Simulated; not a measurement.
# Mo2C (101): surface energy and levels, part 3 of 4

Aim: for Mo2C, relax the bulk, then cut the (101) surface, relax it and get its surface energy and levels.

DFT LDA, scalar-relativistic, plane waves, PAW. Earlier steps stand in the parts before.

### 7 Single point on the unrelaxed (101) slab

The cell repeats along c, and a dipole correction in the vacuum removes the field between the copies.

The input, input.yaml:

```yaml
crystal:
  lattice:
    - [3.0156476294, 0.0, 0.0]
    - [-1.5078238147, 5.286616146, 0.0]
    - [0.0, 0.0, 26.7267722174]
  atoms:
    - { symbol: Mo, position: [0.7974332312, 0.5948664624, 0.2806174999] }
    - { symbol: C, position: [0.4330324777, 0.8660649553, 0.287600651] }
    - { symbol: Mo, position: [0.0686317241, 0.1372634483, 0.2945838022] }
    - { symbol: Mo, position: [0.419454883, 0.838909766, 0.3655772395] }
    - { symbol: C, position: [0.0550541295, 0.1101082589, 0.3725603906] }
    - { symbol: Mo, position: [0.6906533759, 0.3813067518, 0.3795435417] }
    - { symbol: Mo, position: [0.0414765348, 0.0829530696, 0.4505369791] }
    - { symbol: C, position: [0.6770757812, 0.3541515625, 0.4575201302] }
    - { symbol: Mo, position: [0.3126750277, 0.6253500554, 0.4645032813] }
    - { symbol: Mo, position: [0.6634981866, 0.3269963731, 0.5354967187] }
    - { symbol: C, position: [0.299097433, 0.598194866, 0.5424798698] }
    - { symbol: Mo, position: [0.9346966795, 0.869393359, 0.5494630209] }
    - { symbol: Mo, position: [0.2855198383, 0.5710396767, 0.6204564583] }
    - { symbol: C, position: [0.9211190848, 0.8422381696, 0.6274396094] }
    - { symbol: Mo, position: [0.5567183313, 0.1134366625, 0.6344227605] }
    - { symbol: Mo, position: [0.9075414901, 0.8150829802, 0.7054161978] }
    - { symbol: C, position: [0.5431407366, 0.0862814732, 0.712399349] }
    - { symbol: Mo, position: [0.1787399831, 0.3574799661, 0.7193825001] }
basis:
  ecutwfc: 420
kpoints:
  mp_grid: { grid: [12, 7, 1] }
hamiltonian:
  xc: lda
scf:
  occupations: { method: gaussian, width: 0.1 }
output:
  forces: true
  stress: true
  eigenvalues: true
  write_density: true
  write_potential: true
  elf: true
  volumetric_format: npy
efield:
  axis: 3
  dipole_correction: true
```

Launch:

```bash
$ dft run input.yaml --threads 2 --pin off --max-ram 5120MiB --backend cpu --events-out ev --progress --plain --runs-dir out
```

Log:

```text
Warning: crystal.symmetry: narrowed to the stabiliser of the k-point mesh — unitary ops 2 → 1; excluded 1 operation that carries a point of the 12×7×1 mesh (shift [0, 0, 0]) off the mesh (the run samples exactly the mesh kpoints.mp_grid names, as under crystal.symmetry.detect: false, and its converged state has the mesh's symmetry, not the crystal's; ε∞, the Born charges and the force constants of a linear response (`dielectric:` by the response, `phonons.method: dfpt`) are averaged over those of the crystal's operations that the state keeps within a tolerance, where `mesh_tensors`, `unaveraged_element` or `gamma_mean_max_change_ev_ang2` stands beside them; a row that `dielectric.field_direction` solves alone is averaged likewise, with nothing beside; a Γ-centred mesh of equal divisions is mapped onto itself by every operation and keeps the whole group, as does a half-shifted one under kpoints.further_shifts: images)
Warning: RAYON_NUM_THREADS=2 ignored (pool sized by the plan → 2); use --threads N
Engine: dft, aarch64-unknown-linux-gnu
Pseudopotentials: kind: paw
Pseudopotential: Mo, paw, valence charge 14, recommended cutoff 420 eV (normal), Mo.paw
Pseudopotential: C, paw, valence charge 4, recommended cutoff 420 eV (normal), C.paw
Functional definition: SPW92
  exchange = slater_x
  correlation = pw_c
Crystal: 18 atoms, lattice volume = 426.093 Å³
Basis set: ecut = 420 eV, 8277 PW (Γ)
Bands: 116, of which v1, the nominal top of the filled ones, is band 96 counted from 1 (95 counted from 0)
Symmetry: 1 space group operations
k-points: 43 of 84 (time reversal used)
Non-local potential: Mo, projectors of the file, l = 0: 3, l = 1: 2, l = 2: 2, l = 3: 1
Non-local potential: C, projectors of the file, l = 0: 2, l = 1: 2, l = 2: 1
PAW form: soft (Blöchl's): semilocal exchange-correlation on the pseudo side does not see the compensation charge
PAW frozen core: Mo, regenerated for the run's functional, and the local potential with it (the file was generated under x = pbe(κ = 0.804, μ = 0.2195149727645171), c = pbe(β = 0.06672455060314922))
PAW frozen core: C, regenerated for the run's functional, and the local potential with it (the file was generated under x = pbe(κ = 0.804, μ = 0.2195149727645171), c = pbe(β = 0.06672455060314922))
PAW one-centre angular grid: Mo, 590 points (default); XC on 64 Gauss nodes
PAW one-centre angular grid: C, 110 points (default); XC on 64 Gauss nodes
Initial density: superposition of atomic densities (neutral atoms: chi_scale 0, normalization atom), corrected by the library's trained network
Initial wavefunctions: pseudopotential atomic-orbital guess
Functional: x = slater, c = lda
SCF iter   1: F=—  HF=-59569.103648 eV  |F-HF|=—  |Δ(HF+E_count)|=         —  Δρ=1.17e-2  dr2=1.02e1  ethr=1.77e-3  p=0.000 e·Å  D=4.47e-12 V/Å  ΔV_dip=-0.00 eV  dr2_dipole=3.38e-6  V_vac-E_F(+/−)=4.63/4.63 eV  ⟨swp⟩=8.5  Hψ=24555  notcnv=0
efield: sawtooth ramp at fractional position 0.9500 (placed from the atoms, in the widest stretch of the axis that holds none; the zero of the levels goes with the place), width 0.1000; the density the first Hamiltonian is built on has a dipole p = 0.000 e·Å; the dipole correction subtracts the counter field D = 4.47e-12 V/Å, which shifts the + side's vacuum level by -0.00 eV against the − side's; the planar-averaged density in the ramp window peaks in size at 1.5e-4 e/Å³
preconditioner: auto → LDOS  [metal: Δε(μ)=0.002 eV  Ē_g=5.880 eV  σ=0.100 eV  W_gap=0.01  n_scr=96 (ndim 8)  ℏωp=17.6 eV  f_vac=0.437  D(μ)=10.45/eV (n_scr^D=46)  β→1.0]
SCF iter   2: F=—  HF=-59568.891196 eV  |F-HF|=—  |Δ(HF+E_count)|=   2.12e-1  Δρ=4.17e-3  dr2=1.88e-1  ethr=1.77e-3  p=0.000 e·Å  D=2.66e-5 V/Å  ΔV_dip=-0.00 eV  dr2_dipole=1.16e-5  V_vac-E_F(+/−)=4.83/4.84 eV  ⟨swp⟩=1.4  Hψ=5934  notcnv=0  defer=114
SCF iter   3: F=—  HF=-59568.877174 eV  |F-HF|=—  |Δ(HF+E_count)|=   1.40e-2  Δρ=2.38e-3  dr2=5.41e-2  ethr=9.81e-5  p=0.000 e·Å  D=3.55e-6 V/Å  ΔV_dip=-0.00 eV  dr2_dipole=4.43e-8  V_vac-E_F(+/−)=4.85/4.85 eV  ⟨swp⟩=2.2  Hψ=6980  notcnv=0  defer=477
SCF iter   4: F=—  HF=-59568.867718 eV  |F-HF|=—  |Δ(HF+E_count)|=   9.46e-3  Δρ=2.90e-4  dr2=1.00e-3  ethr=2.82e-5  p=-0.000 e·Å  D=-1.12e-6 V/Å  ΔV_dip=0.00 eV  dr2_dipole=8.23e-9  V_vac-E_F(+/−)=4.86/4.86 eV  ⟨swp⟩=2.9  Hψ=7228  notcnv=0  defer=477
SCF iter   5: F=—  HF=-59568.867630 eV  |F-HF|=—  |Δ(HF+E_count)|=   8.83e-5  Δρ=9.91e-5  dr2=7.29e-5  ethr=5.23e-7  p=0.000 e·Å  D=6.79e-7 V/Å  ΔV_dip=-0.00 eV  dr2_dipole=7.13e-9  V_vac-E_F(+/−)=4.87/4.87 eV  ⟨swp⟩=2.8  Hψ=8413  notcnv=0  defer=469
SCF iter   6: F=—  HF=-59568.867484 eV  |F-HF|=—  |Δ(HF+E_count)|=   1.45e-4  Δρ=3.46e-5  dr2=1.46e-5  ethr=3.79e-8  p=0.000 e·Å  D=2.44e-7 V/Å  ΔV_dip=-0.00 eV  dr2_dipole=1.05e-9  V_vac-E_F(+/−)=4.88/4.88 eV  ⟨swp⟩=2.9  Hψ=8429  notcnv=0  defer=97
SCF iter   7: F=—  HF=-59568.867485 eV  |F-HF|=—  |Δ(HF+E_count)|=   3.85e-7  Δρ=1.30e-5  dr2=1.85e-6  ethr=7.62e-9  p=0.000 e·Å  D=3.06e-7 V/Å  ΔV_dip=-0.00 eV  dr2_dipole=2.56e-10  V_vac-E_F(+/−)=4.88/4.88 eV  ⟨swp⟩=2.5  Hψ=7569  notcnv=0  defer=97
SCF iter   8: F=—  HF=-59568.867485 eV  |F-HF|=—  |Δ(HF+E_count)|=   9.11e-8  Δρ=5.09e-6  dr2=1.51e-7  ethr=9.64e-10  p=0.000 e·Å  D=1.32e-7 V/Å  ΔV_dip=-0.00 eV  dr2_dipole=3.06e-12  V_vac-E_F(+/−)=4.88/4.88 eV  ⟨swp⟩=2.8  Hψ=7872  notcnv=0  defer=97
SCF iter   9: F=-59568.867485 eV  HF=-59568.867485 eV  |F-HF|=1.08e-8  |Δ(HF+E_count)|=   1.44e-7  Δρ=1.81e-6  dr2=2.04e-8  ethr=5.21e-11  p=0.000 e·Å  D=7.37e-8 V/Å  ΔV_dip=-0.00 eV  dr2_dipole=2.62e-13  V_vac-E_F(+/−)=4.88/4.88 eV  ⟨swp⟩=20.0  Hψ=44840  notcnv=0
SCF 1 converged in 9 iterations: F = -59568.867485 eV  dr2 = 2.04e-8
WARN: The output density's exchange-correlation potential varies sharply where the density is thin. Do not read a vacuum level from v_tot or v_xc, or from such a field of the output density. On a cell that repeats whose density bears no net charge and no dipole along the vacuum's axis use v_es (v_loc + v_h of the components); under efield.dipole_correction with no amplitude use v_es + v_field, which holds any external_charges[].barrier, or the levels of the report's work_function block, which leave it out; under a non-zero efield.amplitude the vacuum is tilted and has no level; on a cell that repeats and bears such a dipole with no correction it is tilted too, and efield.dipole_correction with no amplitude gives each side of its ramp a level where efield: is served; in a cell that repeats whose density bears a net charge (total_charge, or a fill off its count) it is curved and has none; of a slab under crystal.periodic whose density bears no net charge use v_es, which has a level on each side, short of where the two are joined; of another it falls or rises all the way out and has none; of a slab beside external_charges read slab_vacuum_level instead, which it has where they leave it neutral. The grid or the basis barely resolves most such structure, and the values can differ between equally converged runs; as a rule a tighter scf.convergence.dr2_threshold does not remove it. Where the density itself ripples (under the LDA too) a higher basis.ecutwfc lessens it. The files hold the spikes' plane waves up to the density's cutoff. Files: v_tot_of_output_density and the like, and their columns of v_z.tsv (output.write_potential); v_xc_of_output_density and the like, and their columns of v_comp_z.tsv (output.write_potential_components). Measured: with its Gaussian average of σ = 0.25 Å subtracted twice, the exchange-correlation potential is over 0.1 eV at 171 of the grid points where the equally averaged density (valence and model cores) is under 1e-3 e/Å³, and 0.207 eV at the most among them, at an averaged density of 1.3e-5 e/Å³. The input density's (outcome.potential() and, of a run that writes arrays, v_tot and v_xc) is over 0.1 eV, so measured, at 183 points of its own thin density, 0.205 eV at the most. See output.write_potential in the manual, Limitations
SCF converged after 9 iterations
Free energy (F): -59568.867485 eV
Harris-Foulkes:  -59568.867485 eV  (|F-HF|=1.08e-8)
Internal energy: -59568.813778 eV  (E = F + TS)
E sigma→0 (E₀):  -59568.840631 eV
Entropy (-TS):   -0.053707 eV (-2.984 meV/atom)
Fermi energy:    7.980264 eV
Dipole field:    D = -0.000000 V/Å  (p = -0.000001 e·Å, saw-weighted, corrected)
Work function:   Φ+ = 4.8836 eV   Φ− = 4.8836 eV
Levels:          The Fermi level and band energies are counted from a zero that moves with the ramp; work functions are not
--- Per-component energies (eV) ---
  E_band       = -2917.798113
  E_kinetic    = 5835.024878
  E_local      = -237834.759165  (includes V_loc(G=0)·N_el)
  E_nonlocal   = 1935.898898
  E_hartree    = 116028.096821
  E_xc         = -2477.646511
  E_vxc        = -3102.882832  (∫ρ·V_xc dr)
  E_paw        = -37618.636434  (= ΣΔE_a)
  E_vpaw       = -1807.282684  (= ΣTr[D̂ρ^β])
  E_aug_tail   = 0.000208  (compensation charges beyond the density's cutoff)
  E_efield     = 0.000000  (sawtooth field / dipole correction)
  E_vefield    = 0.000000  (∫n·V_field dr)
  E_ewald      = 94557.156737
  E_core_change = 6.050790  (= ΣΔE_core)
  E_smearing   = -0.053707  (= −TS)
  E_closure    = 0.000000  (closes the sum)
  Σ components = -59568.867485   (vs F -59568.867485, Δ=0.00e0)
--- Forces (eV/Å), atoms counted from 1 ---
  atom   1  Mo     0.01323961     0.03449443     2.16120238
  atom   2  C      0.00008149    -0.39099865    -1.93776311
  atom   3  Mo    -0.01258838     0.30696887     1.25595311
  atom   4  Mo     0.00334021    -0.35329880     0.23244148
  atom   5  C     -0.00176685     0.03806521    -0.82712315
  atom   6  Mo    -0.00185840     0.42199469    -0.85253779
  atom   7  Mo    -0.00107007    -0.00225518    -0.07290459
  atom   8  C      0.00179924    -0.06110643     0.06566170
  atom   9  Mo     0.00822444    -0.07226213    -0.16957266
  atom  10  Mo    -0.00822427     0.07226093     0.16957280
  atom  11  C     -0.00179898     0.06110893    -0.06566333
  atom  12  Mo     0.00107031     0.00225534     0.07290253
  atom  13  Mo     0.00185996    -0.42199851     0.85254147
  atom  14  C      0.00176594    -0.03806572     0.82712500
  atom  15  Mo    -0.00333792     0.35330405    -0.23244251
  atom  16  Mo     0.01258837    -0.30697992    -1.25594979
  atom  17  C     -0.00008025     0.39099724     1.93776281
  atom  18  Mo    -0.01323359    -0.03448393    -2.16120239
  max |Σ_I F_I| component: 1.08e-5 eV/Å
--- Stress (GPa, compression-positive) ---
       -3.663780       0.022779      -0.013088
        0.022779      -3.591654       0.191040
       -0.013088       0.191040      -2.751061
  P = ⅓ Tr σ = -3.3355 GPa (-33.355 kbar)
--- Band table (eV; the first three rows and the last of 43) ---
  k-point 0: bands = ["-53.4299", "-53.3795", "-53.3312", "-53.2912", "-53.2682", "-53.2617", "-53.1946", "-53.1943", "-53.0791", "-53.0790", "-52.9084", "-52.9084", "-28.0833", "-28.0353", "-27.9794", "-27.9672", "-27.9257", "-27.7494", "-27.6346", "-27.6263", "-27.5268", "-27.4288", "-27.4222", "-27.4207", "-27.3923", "-27.3527", "-27.3459", "-27.3230", "-27.2849", "-27.2766", "-27.2747", "-27.2681", "-27.2450", "-27.2073", "-27.1812", "-27.1801", "-27.1728", "-27.1312", "-27.0730", "-27.0376", "-27.0237", "-26.9937", "-26.9937", "-26.9933", "-26.8161", "-26.8161", "-26.7592", "-26.7585", "-4.9358", "-4.5788", "-4.2787", "-4.1276", "-3.3693", "-3.3659", "0.7155", "0.8398", "1.2223", "1.2868", "1.8016", "1.9448", "2.2502", "2.3137", "2.6133", "2.7990", "2.9120", "3.0592", "3.0968", "3.1150", "3.3997", "3.4445", "3.9771", "3.9824", "4.3344", "4.6806", "4.8432", "4.9405", "5.2748", "5.3013", "5.4719", "5.5957", "5.7646", "5.7801", "6.0277", "6.1907", "6.2974", "6.4917", "6.5214", "6.5224", "6.6502", "6.8526", "6.8734", "6.8870", "6.9449", "7.1145", "7.2790", "7.3307", "7.3394", "7.4538", "7.6954", "7.7104", "7.7272", "7.9476", "8.1649", "8.4921", "8.5190", "8.6470", "8.6651", "8.9199", "8.9794", "9.1094", "9.4757", "9.4824", "9.5261", "9.6336", "9.8202", "9.8425"]
  k-point 1: bands = ["-53.4239", "-53.3752", "-53.3297", "-53.2969", "-53.2732", "-53.2591", "-53.1965", "-53.1963", "-53.0775", "-53.0774", "-52.9102", "-52.9102", "-28.0542", "-28.0276", "-27.9433", "-27.9394", "-27.8960", "-27.7408", "-27.6329", "-27.6052", "-27.5377", "-27.4771", "-27.4576", "-27.3947", "-27.3750", "-27.3497", "-27.3439", "-27.3278", "-27.2991", "-27.2782", "-27.2710", "-27.2597", "-27.2413", "-27.2053", "-27.2020", "-27.1789", "-27.1575", "-27.1542", "-27.0920", "-27.0608", "-27.0153", "-26.9981", "-26.9979", "-26.9978", "-26.8118", "-26.8118", "-26.7907", "-26.7895", "-4.8765", "-4.5366", "-4.2485", "-4.1003", "-3.3337", "-3.3303", "0.6837", "0.8131", "1.1807", "1.2258", "1.7296", "1.9255", "2.2348", "2.3664", "2.6115", "2.7738", "2.8370", "2.9480", "2.9925", "3.0362", "3.4189", "3.4657", "3.8760", "3.8803", "4.0990", "4.4755", "4.7483", "5.0348", "5.0630", "5.2815", "5.4438", "5.6212", "5.6946", "5.7497", "6.0178", "6.1421", "6.3196", "6.3804", "6.3878", "6.4336", "6.7497", "6.7591", "6.8909", "7.0050", "7.1311", "7.1676", "7.3997", "7.4399", "7.5052", "7.5536", "7.9022", "7.9045", "8.0154", "8.1704", "8.3622", "8.6787", "8.6841", "8.8557", "8.9320", "8.9575", "9.1062", "9.1752", "9.4360", "9.5332", "9.5554", "9.6165", "9.7460", "9.8094"]
  k-point 2: bands = ["-53.4071", "-53.3640", "-53.3283", "-53.3157", "-53.2758", "-53.2580", "-53.2018", "-53.2006", "-53.0736", "-53.0735", "-52.9143", "-52.9143", "-27.9920", "-27.9759", "-27.8855", "-27.8557", "-27.8079", "-27.7215", "-27.6632", "-27.5653", "-27.5564", "-27.4957", "-27.4681", "-27.4260", "-27.4230", "-27.3792", "-27.3450", "-27.3149", "-27.2889", "-27.2793", "-27.2610", "-27.2571", "-27.2324", "-27.2320", "-27.2056", "-27.1982", "-27.1813", "-27.1486", "-27.1164", "-27.0988", "-27.0095", "-27.0067", "-27.0066", "-27.0047", "-26.8722", "-26.8693", "-26.8029", "-26.8029", "-4.7302", "-4.4433", "-4.1821", "-4.0383", "-3.2518", "-3.2483", "0.5984", "0.7650", "1.0555", "1.1096", "1.6288", "1.8555", "2.2523", "2.4383", "2.6275", "2.6868", "2.7273", "2.7340", "2.8086", "2.8479", "3.4183", "3.4664", "3.6588", "3.6765", "3.6789", "4.0191", "4.4831", "4.8988", "5.1010", "5.1752", "5.2592", "5.4809", "5.6038", "5.8111", "5.8939", "6.0280", "6.1952", "6.2570", "6.3308", "6.4567", "6.6055", "6.8103", "7.2590", "7.2752", "7.3350", "7.4913", "7.5711", "7.7958", "7.7959", "8.1762", "8.2420", "8.3093", "8.6116", "8.7740", "8.8103", "8.8206", "8.9650", "9.0701", "9.1974", "9.2124", "9.3029", "9.3489", "9.3745", "9.4393", "9.5588", "9.6140", "9.7096", "9.8503"]
  k-point 42: bands = ["-53.3039", "-53.2971", "-53.2921", "-53.2915", "-53.2698", "-53.2472", "-53.1616", "-53.1616", "-53.0428", "-53.0428", "-52.8827", "-52.8827", "-28.0359", "-27.9918", "-27.9805", "-27.9368", "-27.9061", "-27.8698", "-27.8002", "-27.7557", "-27.6671", "-27.6568", "-27.6047", "-27.5846", "-27.5453", "-27.5261", "-27.4637", "-27.4617", "-27.4359", "-27.4074", "-27.3776", "-27.3637", "-27.3445", "-27.3339", "-27.3017", "-27.2856", "-27.2477", "-27.2346", "-27.1953", "-27.1814", "-27.1540", "-27.1468", "-27.0923", "-27.0914", "-27.0046", "-27.0040", "-26.8651", "-26.8648", "-4.0062", "-3.9736", "-3.9162", "-3.8972", "-2.9038", "-2.9018", "0.7601", "0.9653", "1.1254", "1.3202", "1.8213", "1.9301", "2.3203", "2.3939", "2.4997", "2.6484", "2.6920", "2.7601", "2.8005", "2.9107", "3.2599", "3.4641", "3.6098", "3.6824", "3.7002", "4.1417", "4.2666", "4.7029", "4.8146", "4.9979", "5.1950", "5.4178", "5.5700", "5.6883", "5.9304", "5.9940", "6.2703", "6.4140", "6.5263", "6.5985", "7.2105", "7.4665", "7.6011", "7.6136", "7.8470", "8.0906", "8.1991", "8.5245", "8.5565", "8.9503", "9.0562", "9.1907", "9.3406", "9.4238", "9.5119", "9.5744", "9.6488", "9.7819", "9.8646", "9.9986", "10.1718", "10.3935", "10.5201", "10.6195", "10.6696", "10.7534", "10.7904", "10.9569"]
```

Run time: 3.9 min. Hardware: 2 threads of Arm Neoverse V1, shared host; peak memory 1.7 GiB.

From the log: work function 4.88 eV.

Axes a, b and c in the maps are those of this run's conventional cell (a, b, c = 10.573, 3.016, 26.727 Å).

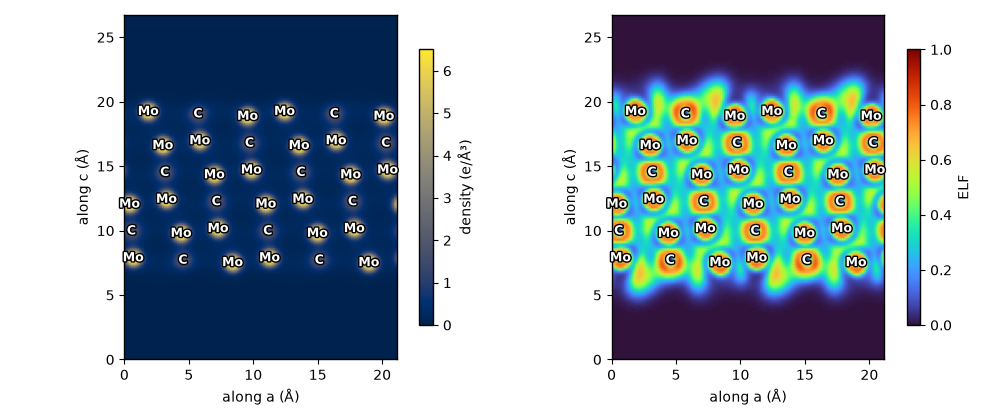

Density (left) and ELF (right) in a lattice plane of the grid's cell (edges 10.57 and 26.73 Å, at 0.000 of the third edge), which holds Mo and C. Only atoms in the plane are labelled. Both are smooth fields of the valence electrons: close to the nuclei they are not physical.

Outside the cores ELF peaks at 0.81 beside C, off the lines to its neighbours, 0.7 Å from C; 0.76 in the shell around C, 0.7 Å from C; 0.66 outside the outer layer, 1.9 Å from Mo.

[end of part 3 of 4]
